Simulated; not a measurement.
# AlFGaH₇Si₂: a spread of methods and bases

How do the results and run time of AlFGaH₇Si₂ respond when the settings are drawn wide?

The runs use an electronic-structure code, Gaussian basis; the settings change from run to run.

### Step 1. The molecule

An earlier PBE0-D4 in a triple-zeta def2 set relaxation fixed the geometry.

SMILES `[F][Al]([GaH2])[SiH2][SiH3]`, 12 atoms, charge 0, spin multiplicity 1.

Atoms are counted from 1 here; the program's logs count them from 0.

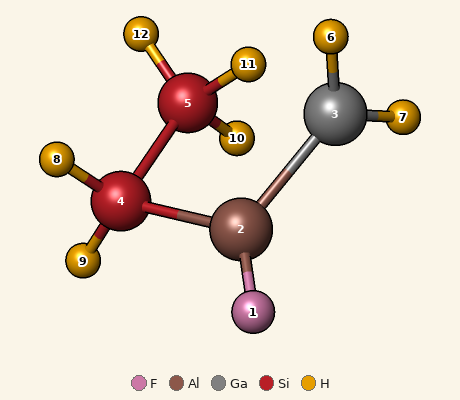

The geometry (fluorine pink, aluminium brown, gallium grey, silicon red, hydrogen amber); atoms are numbered from 1 in the order of the file.

Geometry (Å):

| atom | x (Å) | y (Å) | z (Å) |
| --- | --- | --- | --- |
| F1 | -2.72875 | -1.24247 | 1.90810 |
| Al2 | -1.54354 | -0.51619 | 1.01051 |
| Ga3 | -0.47948 | 1.74226 | 1.29875 |
| Si4 | -0.43305 | -1.59271 | -0.90388 |
| Si5 | 1.35547 | -0.07674 | -0.82655 |
| H6 | -1.00534 | 3.00283 | 0.51333 |
| H7 | 0.71585 | 1.95860 | 2.30196 |
| H8 | -1.14086 | -1.36203 | -2.19769 |
| H9 | 0.08046 | -2.98995 | -0.87592 |
| H10 | 2.35569 | -0.44805 | 0.20864 |
| H11 | 0.77645 | 1.24831 | -0.34368 |
| H12 | 2.04711 | 0.27615 | -2.09357 |

### Step 2. PBE0/def2-TZVPD

Options: charge -1, multiplicity 2, the search for lower states set to light.

Contents of in.yaml:

```yaml
crystal:
  periodic: [false, false, false]
  atoms:
    - {symbol: F, position_ang: [-2.728750, -1.242472, 1.908100]}
    - {symbol: Al, position_ang: [-1.543543, -0.516188, 1.010506]}
    - {symbol: Ga, position_ang: [-0.479479, 1.742255, 1.298748]}
    - {symbol: Si, position_ang: [-0.433050, -1.592711, -0.903876]}
    - {symbol: Si, position_ang: [1.355474, -0.076736, -0.826552]}
    - {symbol: H, position_ang: [-1.005341, 3.002826, 0.513334]}
    - {symbol: H, position_ang: [0.715848, 1.958598, 2.301960]}
    - {symbol: H, position_ang: [-1.140860, -1.362032, -2.197691]}
    - {symbol: H, position_ang: [0.080464, -2.989947, -0.875921]}
    - {symbol: H, position_ang: [2.355690, -0.448052, 0.208644]}
    - {symbol: H, position_ang: [0.776453, 1.248312, -0.343681]}
    - {symbol: H, position_ang: [2.047105, 0.276148, -2.093571]}
basis:
  gaussian: {orbitals: def2-TZVPD}
total_charge: -1
magnetization: {spin_polarized: true, initial_magnetization: 1}
hamiltonian: {xc: {name: PBE0}}
scf: {lower_state_search: light}
output: {forces: true}
```

On the command line:

```bash
> dft run in.yaml --threads 2 --pin off --events-out ev --progress --plain --max-ram 32768MiB --backend cuda --devices 0, --max-vram 18GiB
```

Log, cut to the lines that bear on the results:

```text
Functional definition: PBE0
  name "PBE0"
  cite "Adamo & Barone, J. Chem. Phys. 110, 6158 (1999) doi:10.1063/1.478522"
  cite "Perdew, Burke & Ernzerhof, Phys. Rev. Lett. 77, 3865 (1996) doi:10.1103/PhysRevLett.77.3865"
  parent pbe
[...]
1864 factors; their error is unknown
[...]
mean field -77546.05200847 eV, -2849.7648487095 hartree, gradient 1.7e-5 eV, S^2 0.757195; 5 other end points of the search recorded, 0 dependent functions left out
[...]
reference -77546.05207268 eV, -2849.7648510691 hartree; 45, 44 occupied and 241, 242 virtual orbitals, 1864 factors
Total energy: -77546.05207268 eV, -2849.7648510691 hartree
Atom 0 at    -2.728750    -1.242472     1.908100 Å, force    -0.710478    -0.500645     0.680338 eV/Å
Atom 1 at    -1.543543    -0.516188     1.010506 Å, force     0.949037     0.429207    -0.875825 eV/Å
Atom 2 at    -0.479479     1.742255     1.298748 Å, force    -0.276368    -0.817730    -0.023163 eV/Å
Atom 3 at    -0.433050    -1.592711    -0.903876 Å, force    -0.436373     0.743243     0.731380 eV/Å
Atom 4 at     1.355474    -0.076736    -0.826552 Å, force    -0.698803    -0.266868     0.386021 eV/Å
Atom 5 at    -1.005341     3.002826     0.513334 Å, force     0.131875     0.412779    -0.120637 eV/Å
Atom 6 at     0.715848     1.958598     2.301960 Å, force     0.222988     0.389355     0.278514 eV/Å
Atom 7 at    -1.140860    -1.362032    -2.197691 Å, force     0.133351    -0.335790    -0.474565 eV/Å
Atom 8 at     0.080464    -2.989947    -0.875921 Å, force     0.120400    -0.235501    -0.206311 eV/Å
Atom 9 at     2.355690    -0.448052     0.208644 Å, force     0.215978     0.037688    -0.108422 eV/Å
Atom 10 at     0.776453     1.248312    -0.343681 Å, force     0.066822     0.006746    -0.059571 eV/Å
Atom 11 at     2.047105     0.276148    -2.093571 Å, force     0.281571     0.137515    -0.207758 eV/Å
Dipole moment:     0.328361     0.211000    -0.074213 e Å
```

Run time: 13 s. Hardware: 1 × H100 (card shared with other runs) with 2 threads of AMD EPYC 7R13, shared host; peak host memory 0.98 GiB.

Largest force 1.361 eV/Å, ⟨S²⟩ 0.757.

### Step 3. B2GP-PLYP/x2c-TZVPPall

Set apart from the defaults: atoms shaken by 0.03 Å, relativity set to none.

Contents of in.yaml:

```yaml
crystal:
  periodic: [false, false, false]
  atoms:
    - {symbol: F, position_ang: [-2.758166, -1.238952, 1.879504]}
    - {symbol: Al, position_ang: [-1.529158, -0.506770, 1.019287]}
    - {symbol: Ga, position_ang: [-0.447715, 1.712821, 1.317882]}
    - {symbol: Si, position_ang: [-0.395370, -1.622495, -0.909172]}
    - {symbol: Si, position_ang: [1.379697, -0.037644, -0.825165]}
    - {symbol: H, position_ang: [-1.031454, 3.009898, 0.521284]}
    - {symbol: H, position_ang: [0.711318, 1.994932, 2.312889]}
    - {symbol: H, position_ang: [-1.140085, -1.363658, -2.239109]}
    - {symbol: H, position_ang: [0.023918, -3.012251, -0.858608]}
    - {symbol: H, position_ang: [2.342462, -0.457119, 0.208303]}
    - {symbol: H, position_ang: [0.731823, 1.225779, -0.334062]}
    - {symbol: H, position_ang: [2.034916, 0.339289, -2.047033]}
basis:
  gaussian: {orbitals: x2c-TZVPPall}
hamiltonian: {xc: {name: B2GP-PLYP}, pseudopotentials: {relativity: none}}
```

The command is unchanged.

Log, cut to the lines that bear on the results:

```text
Functional definition: B2GP-PLYP
  name "B2GP-PLYP"
  cite "Karton, Tarnopolsky, Lamère, Schatz & Martin, J. Phys. Chem. A 112, 12868 (2008) doi:10.1021/jp801805p"
  cite "Becke, Phys. Rev. A 38, 3098 (1988) doi:10.1103/PhysRevA.38.3098"
  cite "Lee, Yang & Parr, Phys. Rev. B 37, 785 (1988) doi:10.1103/PhysRevB.37.785"
[...]
1792 factors; integrals over basis functions are off by at most 1.0e-3 eV
[...]
mean field -77303.56003430 eV, -2840.8534330254 hartree, gradient 6.5e-6 eV, S^2 0.000000; 0 other end points of the search recorded, 0 dependent functions left out
25 core orbitals not correlated: weight in the atoms' cores, before any rotation towards them, 1.000 or more for the frozen orbitals, at most 0.000 for the correlated occupied ones
reference -77303.56019714 eV, -2840.8534390098 hartree; 19, 19 occupied and 259, 259 virtual orbitals, 1792 factors
second order -25.76889305 eV of doubles, -0.00000000 eV of singles
WARN: the results are in doubt because the basis set is contracted for relativity, which is off
Total energy: -77312.83699864 eV, -2841.1943551768 hartree
In doubt: the basis set is contracted for relativity, which is off
```

Run time: 6 s. Hardware: 1 × H100 (card shared with other runs) with 2 threads of AMD EPYC 7R13, shared host; peak host memory 1.3 GiB.

### Step 4. wB97X-V/def2-TZVP

Set apart from the defaults: charge -1, multiplicity 2, the search for lower states set to full.

Contents of in.yaml:

```yaml
crystal:
  periodic: [false, false, false]
  atoms:
    - {symbol: F, position_ang: [-2.728750, -1.242472, 1.908100]}
    - {symbol: Al, position_ang: [-1.543543, -0.516188, 1.010506]}
    - {symbol: Ga, position_ang: [-0.479479, 1.742255, 1.298748]}
    - {symbol: Si, position_ang: [-0.433050, -1.592711, -0.903876]}
    - {symbol: Si, position_ang: [1.355474, -0.076736, -0.826552]}
    - {symbol: H, position_ang: [-1.005341, 3.002826, 0.513334]}
    - {symbol: H, position_ang: [0.715848, 1.958598, 2.301960]}
    - {symbol: H, position_ang: [-1.140860, -1.362032, -2.197691]}
    - {symbol: H, position_ang: [0.080464, -2.989947, -0.875921]}
    - {symbol: H, position_ang: [2.355690, -0.448052, 0.208644]}
    - {symbol: H, position_ang: [0.776453, 1.248312, -0.343681]}
    - {symbol: H, position_ang: [2.047105, 0.276148, -2.093571]}
basis:
  gaussian: {orbitals: def2-TZVP}
total_charge: -1
magnetization: {spin_polarized: true, initial_magnetization: 1}
hamiltonian: {xc: {name: wB97X-V}}
scf: {lower_state_search: full}
output: {forces: true}
```

On the command line:

```bash
> dft run in.yaml --threads 2 --pin off --events-out ev --progress --plain --max-ram 32768MiB --backend cpu
```

Log, cut to the lines that bear on the results:

```text
Functional definition: wB97X-V
  name "wB97X-V"
  cite "Mardirossian & Head-Gordon, Phys. Chem. Chem. Phys. 16, 9904 (2014) doi:10.1039/C3CP54374A"
  cite "Becke, J. Chem. Phys. 107, 8554 (1997) doi:10.1063/1.475007"
  cite "Vydrov & Van Voorhis, J. Chem. Phys. 133, 244103 (2010) doi:10.1063/1.3521275"
[...]
      + integral(e_c_pw_opposite_spin*poly(b97_u_opposite, cos0, cos1)) + vv10(b, c)
1630 factors; their error is unknown
421 factors; integrals over basis functions are off by at most 1.1e-5 eV
[...]
mean field -77555.75718552 eV, -2850.1215073876 hartree, gradient 2.5e-5 eV, S^2 0.755000; 4 other end points of the search recorded, 0 dependent functions left out
[...]
reference -77555.75718373 eV, -2850.1215073218 hartree; 45, 44 occupied and 187, 188 virtual orbitals, 1630 factors
Total energy: -77555.75718373 eV, -2850.1215073218 hartree
[...]
Atom 2 at    -0.479479     1.742255     1.298748 Å, force    -0.380150    -0.867317     0.006669 eV/Å
Atom 3 at    -0.433050    -1.592711    -0.903876 Å, force    -0.514728     0.781517     0.794961 eV/Å
Atom 4 at     1.355474    -0.076736    -0.826552 Å, force    -0.646369    -0.198103     0.362650 eV/Å
Atom 5 at    -1.005341     3.002826     0.513334 Å, force     0.145408     0.412493    -0.054382 eV/Å
Atom 6 at     0.715848     1.958598     2.301960 Å, force     0.223147     0.407683     0.198744 eV/Å
Atom 7 at    -1.140860    -1.362032    -2.197691 Å, force     0.171296    -0.362626    -0.443130 eV/Å
Atom 8 at     0.080464    -2.989947    -0.875921 Å, force     0.124124    -0.185157    -0.227093 eV/Å
Atom 9 at     2.355690    -0.448052     0.208644 Å, force     0.204069     0.038278    -0.139951 eV/Å
Atom 10 at     0.776453     1.248312    -0.343681 Å, force     0.158907    -0.076443    -0.144348 eV/Å
Atom 11 at     2.047105     0.276148    -2.093571 Å, force     0.235329     0.123818    -0.119656 eV/Å
Dipole moment:     0.361297     0.235806    -0.104920 e Å
```

Run time: 81 s. Hardware: 2 threads of AMD EPYC 7R13, shared host; peak memory 1.7 GiB.

Largest force 1.579 eV/Å, ⟨S²⟩ 0.755.

### Step 5. SPW92/cc-pVDZ

This run has a point charge of 1.00 e beside it, relativity set to scalar.

in.yaml, as its differences from that of step 4:

```diff
@@ -16,7 +16,3 @@
 basis:
-  gaussian: {orbitals: def2-TZVP}
-total_charge: -1
-magnetization: {spin_polarized: true, initial_magnetization: 1}
-hamiltonian: {xc: {name: wB97X-V}}
-scf: {lower_state_search: full}
-output: {forces: true}
+  gaussian: {orbitals: cc-pVDZ, point_charges: [{charge: 1.00, position_ang: [5.405, -0.124, -0.040]}]}
+hamiltonian: {xc: {name: SPW92}, pseudopotentials: {relativity: scalar}}
```

Launched as before.

Log:

```text
Functional definition: SPW92
  name "SPW92"
  cite "Dirac, Proc. Camb. Phil. Soc. 26, 376 (1930) doi:10.1017/S0305004100016108"
  cite "Slater, Phys. Rev. 81, 385 (1951) doi:10.1103/PhysRev.81.385"
  cite "Perdew & Wang, Phys. Rev. B 45, 13244 (1992) doi:10.1103/PhysRevB.45.13244"
  exchange = slater_x
  correlation = pw_c
1649 factors; their error is unknown
mean field evaluation 1: about -77815.9754 eV, gradient 3.9e1 eV
mean field evaluation 2: about -77802.1769 eV, gradient 1.0e2 eV
mean field evaluation 4: about -77819.5151 eV, gradient 5.7e0 eV
mean field evaluation 8: about -77819.6453 eV, gradient 1.2e-1 eV
mean field evaluation 16: about -77819.6001 eV, gradient 1.1e-4 eV
mean field -77819.60006476 eV, -2859.8175543605 hartree, gradient 1.8e-5 eV, S^2 0.000000; 0 other end points of the search recorded, 0 dependent functions left out
reference -77819.60011850 eV, -2859.8175563355 hartree; 44, 44 occupied and 86, 86 virtual orbitals, 1649 factors
Total energy: -77819.60011850 eV, -2859.8175563355 hartree
Relativity: scalar
```

Run time: 1.3 s. Hardware: 2 threads of AMD EPYC 7R13, shared host.

### Step 6. wB97/cc-pVTZ-DK

This run has charge -1, multiplicity 2.

in.yaml, as its differences from that of step 5:

```diff
@@ -16,3 +16,6 @@
 basis:
-  gaussian: {orbitals: cc-pVDZ, point_charges: [{charge: 1.00, position_ang: [5.405, -0.124, -0.040]}]}
-hamiltonian: {xc: {name: SPW92}, pseudopotentials: {relativity: scalar}}
+  gaussian: {orbitals: cc-pVTZ-DK}
+total_charge: -1
+magnetization: {spin_polarized: true, initial_magnetization: 1}
+hamiltonian: {xc: {name: wB97}}
+output: {forces: true}
```

On the command line:

```bash
> dft run in.yaml --threads 2 --pin off --events-out ev --progress --plain --max-ram 32768MiB --backend cuda --devices 0, --max-vram 18GiB
```

Log, cut to the lines that bear on the results:

```text
Functional definition: wB97
  name "wB97"
  cite "Chai & Head-Gordon, J. Chem. Phys. 128, 084106 (2008) doi:10.1063/1.2834918"
  cite "Becke, J. Chem. Phys. 107, 8554 (1997) doi:10.1063/1.475007"
[...]
  # The coefficients of nought are those of the uniform gas.
[...]
      + integral(e_c_pw_opposite_spin*poly(b97_u_opposite, 1, cos1, cos2, cos3, cos4))
1744 factors; their error is unknown
602 factors; integrals over basis functions are off by at most 2.5e-5 eV
[...]
mean field -78134.32959222 eV, -2871.3836511633 hartree, gradient 2.7e-5 eV, S^2 0.756158; 2 other end points of the search recorded, 0 dependent functions left out
[...]
reference -78134.32957946 eV, -2871.3836506943 hartree; 45, 44 occupied and 228, 229 virtual orbitals, 1744 factors
Total energy: -78134.32957946 eV, -2871.3836506943 hartree
Relativity: scalar
[...]
Atom 2 at    -0.479479     1.742255     1.298748 Å, force    -0.378865    -0.710284     0.076700 eV/Å
Atom 3 at    -0.433050    -1.592711    -0.903876 Å, force    -0.506342     0.841385     0.858373 eV/Å
Atom 4 at     1.355474    -0.076736    -0.826552 Å, force    -0.671076    -0.177517     0.356800 eV/Å
Atom 5 at    -1.005341     3.002826     0.513334 Å, force     0.241792     0.206609     0.076639 eV/Å
Atom 6 at     0.715848     1.958598     2.301960 Å, force     0.035902     0.372847     0.022715 eV/Å
Atom 7 at    -1.140860    -1.362032    -2.197691 Å, force     0.155154    -0.354815    -0.457762 eV/Å
Atom 8 at     0.080464    -2.989947    -0.875921 Å, force     0.127068    -0.187167    -0.220165 eV/Å
Atom 9 at     2.355690    -0.448052     0.208644 Å, force     0.201572     0.025297    -0.125082 eV/Å
Atom 10 at     0.776453     1.248312    -0.343681 Å, force     0.187574    -0.113334    -0.182099 eV/Å
Atom 11 at     2.047105     0.276148    -2.093571 Å, force     0.238665     0.112682    -0.127766 eV/Å
Dipole moment:     0.349670     0.229870    -0.092528 e Å
```

Run time: 19 s. Hardware: 1 × H100 (card shared with other runs) with 2 threads of AMD EPYC 7R13, shared host; peak host memory 1.1 GiB.

Largest force 2.052 eV/Å, ⟨S²⟩ 0.756.

(Part 1 of 2 ends here.)
